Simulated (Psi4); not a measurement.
**HF (hydrogen fluoride): revPBE/cc-pVTZ**

Aim: the energy change on altering one bond length of HF (hydrogen fluoride) at revPBE/cc-pVTZ, from 2 runs. 

Program for the calculation: Psi4 1.11.

1 further run of the same task is left out (set aside as unsound or not needed).

**Experimental background.**

NIST CCCBDB quotes, for the gas: dipole moment 1.82 D.

The runs below are set against these values where they give the same quantity.

### Step 1. The system as given

The species is HF (2 atoms), meant as a singlet with charge 0. SMILES: `F`. The shape is that of a PBE0-D4/def2-TZVP optimisation.

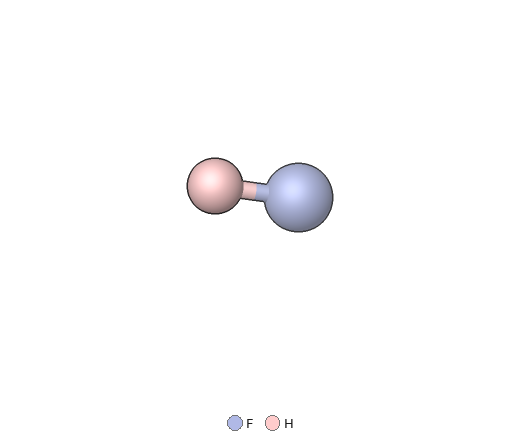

The structure, seen from a chosen angle (fluorine light blue, hydrogen pink).

### Step 2. A single-point energy at revPBE/cc-pVTZ

The input, input.inp:

```
memory 1.6 GB

molecule m {
  F     -0.390000     0.144600    -0.196400
  H      0.390000    -0.144600     0.196400
  symmetry c1
}

set globals {
  basis                cc-pVTZ
  reference            rks
  puream               true
  e_convergence        1e-09
  d_convergence        1e-08
  scf_type             pk
  dft_radial_points    99
  dft_spherical_points 590
}

E, wfn = energy("revpbe", return_wfn=True)
oeprop(wfn, "MULLIKEN_CHARGES", "DIPOLE", "MAYER_INDICES")
print_variables()
```

The run is started by

```sh
$ psi4 -i input.inp -o input.out -n 1
```

input.out:

```text
[...]
  Running in c1 symmetry.
[...]
  Nuclear repulsion =    5.176952311050555
[...]
  Multiplicity = 1
[...]
  Nalpha       = 5
  Nbeta        = 5
[...]
    Number of basis functions: 44
[...]
   @RKS iter   1:  -100.38890450192407   -1.53922e-01   1.03281e-02 DIIS/ADIIS
[...]
   @RKS iter   8:  -100.44759352281619   -5.48539e-12   2.45632e-09 DIIS
[...]
    Orbital Energies [Eh]
    ---------------------
    Doubly Occupied:
       1A    -24.245899     2A     -1.087548     3A     -0.475949
       4A     -0.332311     5A     -0.332311
[...]
  @RKS Final Energy:  -100.44759352281619
   => Energetics <=
    Nuclear Repulsion Energy =              5.1769523110505551
    One-Electron Energy =                -150.5400026062683594
    Two-Electron Energy =                  55.7170405783991711
    DFT Exchange-Correlation Energy =     -10.8015838059975575
    Empirical Dispersion Energy =           0.0000000000000000
    VV10 Nonlocal Energy =                  0.0000000000000000
    Total Energy =                       -100.4475935228161916
[...]
 Multipole Moments:
 ------------------------------------------------------------------------------------
     Multipole            Electronic (a.u.)      Nuclear  (a.u.)        Total (a.u.)
 ------------------------------------------------------------------------------------
 L = 1.  Multiply by 2.5417464519 to convert [e a0] to [Debye]
 Dipole X            :          0.0000000           -0.0000000            0.0000000
 Dipole Y            :         -0.0000000            0.0000000           -0.0000000
 Dipole Z            :         -0.1698418            0.8627082            0.6928664
 Magnitude           :                                                    0.6928664
[...]
  Mulliken Charges: (a.u.)
   Center  Symbol    Alpha    Beta     Spin     Total
       1     F     4.65300  4.65300  0.00000 -0.30600
       2     H     0.34700  0.34700  0.00000  0.30600
   Total alpha =  5.00000, Total beta =  5.00000, Total charge = -0.00000
  Mayer Bond Indices:
[...]
```

Wall time 3.6 s (1 thread of Intel Xeon 6975P-C (Granite Rapids), shared host); peak memory 0.38 GiB.

### Step 3. The distorted shape: energy and gradient at revPBE/cc-pVTZ

The input, calc.py:

```python
import psi4

psi4.set_memory('1600 MB')
psi4.set_num_threads(1)
psi4.core.set_output_file('psi4.out', False)

molecule = psi4.geometry("""
0 1
F
H 1 1.058
symmetry c1
""")

psi4.set_options({
    'puream': True,
    'e_convergence': 1e-09,
    'd_convergence': 1e-08,
    'scf_type': 'pk',
    'dft_radial_points': 99,
    'dft_spherical_points': 590,
})

e_tot, wfn = psi4.gradient("revpbe/cc-pVTZ", molecule=molecule, return_wfn=True)
psi4.oeprop(wfn, "DIPOLE", "MULLIKEN_CHARGES", "LOWDIN_CHARGES")
print('gradient / Eh bohr^-1')
print(e_tot.np.round(6))
print(f'energy = {wfn.energy():.10f} Eh')
```

The run is started by

```sh
$ python calc.py
```

psi4.out:

```text
[...]
  Running in c1 symmetry.
[...]
  Nuclear repulsion =    4.501507463166352
[...]
  Multiplicity = 1
[...]
  Nalpha       = 5
  Nbeta        = 5
[...]
    Number of basis functions: 44
[...]
   @RKS iter   1:  -100.37672220121877   -1.89355e-01   9.93705e-03 ADIIS/DIIS
[...]
   @RKS iter   8:  -100.43517668954108   -1.31166e-11   5.76463e-09 DIIS
[...]
    Orbital Energies [Eh]
    ---------------------
    Doubly Occupied:
       1A    -24.248336     2A     -1.052102     3A     -0.451600
       4A     -0.321552     5A     -0.321552
[...]
  @RKS Final Energy:  -100.43517668954108
   => Energetics <=
    Nuclear Repulsion Energy =              4.5015074631663516
    One-Electron Energy =                -149.3629115183592830
    Two-Electron Energy =                  55.1678179410400915
    DFT Exchange-Correlation Energy =     -10.7415905753882353
    Empirical Dispersion Energy =           0.0000000000000000
    VV10 Nonlocal Energy =                  0.0000000000000000
    Total Energy =                       -100.4351766895410805
[...]
  -Total Gradient:
     Atom            X                  Y                   Z
    ------   -----------------  -----------------  -----------------
       1       -0.000000000000    -0.000000000000    -0.088969633980
       2        0.000000000000    -0.000000000000     0.088969863202
[...]
 Multipole Moments:
 ------------------------------------------------------------------------------------
     Multipole            Electronic (a.u.)      Nuclear  (a.u.)        Total (a.u.)
 ------------------------------------------------------------------------------------
 L = 1.  Multiply by 2.5417464519 to convert [e a0] to [Debye]
 Dipole X            :         -0.0000000            0.0000000           -0.0000000
 Dipole Y            :         -0.0000000            0.0000000           -0.0000000
 Dipole Z            :         -0.2315311            0.9921564            0.7606252
 Magnitude           :                                                    0.7606252
[...]
  Mulliken Charges: (a.u.)
   Center  Symbol    Alpha    Beta     Spin     Total
       1     F     4.67156  4.67156  0.00000 -0.34313
       2     H     0.32844  0.32844  0.00000  0.34313
   Total alpha =  5.00000, Total beta =  5.00000, Total charge =  0.00000
  Lowdin Charges: (a.u.)
   Center  Symbol    Alpha    Beta     Spin     Total
       1     F     4.46976  4.46976  0.00000  0.06049
       2     H     0.53024  0.53024  0.00000 -0.06049
  Total alpha =  5.00000, Total beta =  5.00000, Total charge =  0.00000
```

On the terminal:

```text
gradient / Eh bohr^-1
[[-0.      -0.      -0.08897]
 [ 0.      -0.       0.08897]]
energy = -100.4351766895 Eh
```

Run time: 3.9 s. Hardware: 1 thread of Intel Xeon 6975P-C (Granite Rapids), shared host; peak memory 0.38 GiB.

### Step 4. Summary of results

Level: revPBE/cc-pVTZ.

| quantity | value |
| --- | --- |
| first shape: total energy | -100.44759 Eh |
| first shape: dipole moment | 1.76 D |
| first shape: HOMO energy | -9.04 eV |
| first shape: LUMO energy | 0.19 eV |
| first shape: HOMO–LUMO gap | 9.23 eV |
| distorted shape: total energy | -100.43518 Eh |
| distorted shape: dipole moment | 1.93 D |
| distorted shape: HOMO energy | -8.75 eV |
| distorted shape: LUMO energy | -0.99 eV |
| distorted shape: HOMO–LUMO gap | 7.76 eV |
| distorted shape: largest force on an atom | 4.575 eV/Å |
| energy change with the F1–H2 bond stretched from 0.920 to 1.058 Å | 0.338 eV |

With the F1–H2 bond stretched from 0.920 to 1.058 Å the energy rises by 0.34 eV (32.6 kJ/mol). The first shape isn't relaxed at this level, so the change isn't measured from a minimum. The measured dipole moment is 1.82 D (NIST CCCBDB); the computed value is 0.06 D (3 %) too low.
